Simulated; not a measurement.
**CH2O: single-point calculation**

System: CH2O.
Method: RKS HSE06 (plane-wave form)-D4/def2-TZVPPD.

The geometry comes from this level: PBE0-D4/def2-TZVP.

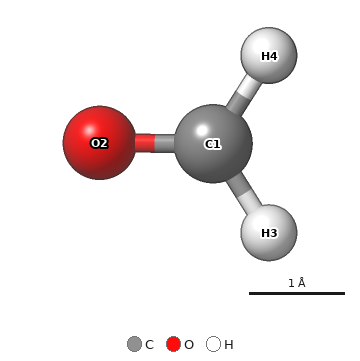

*The input geometry (ball-and-stick view, seen on its broad side; atoms are numbered from 1 in the order of the input).*

## The input
```yaml
crystal:
  periodic: [false, false, false]
  atoms:
    - {symbol: C, position_ang: [-0.178153, 0.111210, -1.640498]}
    - {symbol: O, position_ang: [-0.616220, 0.707671, -0.701757]}
    - {symbol: H, position_ang: [0.522798, -0.739600, -1.521453]}
    - {symbol: H, position_ang: [-0.448835, 0.374915, -2.682919]}
basis:
  gaussian: {orbitals: "def2-TZVPPD.json"}
hamiltonian: {xc: hse06, dispersion: d4}
```

Machine: 2 CPU threads, shared host.

Launch command:
```bash
dft run in.yaml --threads 2 --pin off --events-out ev --progress --plain --max-ram 5222MiB
```

## What the program printed
```
Functional definition: HSE06
  name "HSE06"
  cite "Heyd, Scuseria & Ernzerhof, J. Chem. Phys. 118, 8207 (2003) doi:10.1063/1.1564060"
  cite "Krukau, Vydrov, Izmaylov & Scuseria, J. Chem. Phys. 125, 224106 (2006) doi:10.1063/1.2404663"
  cite "Heyd & Scuseria, J. Chem. Phys. 120, 7274 (2004) doi:10.1063/1.1668634"
  cite "Ernzerhof & Perdew, J. Chem. Phys. 109, 3313 (1998) doi:10.1063/1.476928"
  cite "Perdew, Burke & Ernzerhof, Phys. Rev. Lett. 77, 3865 (1996) doi:10.1103/PhysRevLett.77.3865"
  parent pbe
  parameter a = 0.25
  parameter omega = 0.11/bohr
  # The whole range is PBE's own exchange, as in plane waves. The composition of these papers is wPBEh.
  exchange = pbe_x - a*pbe_x_sr(omega) + a*exact_x_sr(omega)
  correlation = pbe_c
476 factors; their error is unknown
48 factors; integrals over basis functions are off by at most 9.3e-6 eV
mean field evaluation 1: about -3110.4412 eV, gradient 4.0e1 eV
mean field evaluation 2: about -3103.8563 eV, gradient 7.2e1 eV
mean field evaluation 4: about -3113.3643 eV, gradient 2.3e0 eV
mean field evaluation 8: about -3113.3774 eV, gradient 5.3e-2 eV
mean field -3113.37744179 eV, -114.4145106629 hartree, gradient 3.2e-5 eV, S^2 0.000000; 0 other end points of the search recorded, 0 dependent functions left out
reference -3113.37748098 eV, -114.4145121030 hartree; 8, 8 occupied and 103, 103 virtual orbitals, 476 factors
Total energy: -3113.39529676 eV, -114.4151668207 hartree
```

## Results in brief

| quantity | value |
| --- | --- |
| outcome | converged |
| total energy | −3113.3953 eV |
| mean-field energy | −3113.3775 eV |
| dispersion energy | −0.0178 eV |
| SCF solution under orbital rotations | stable |
| wall time | 0.8 s (CPU time 1.3 s) |
| peak memory | 0.37 GiB |
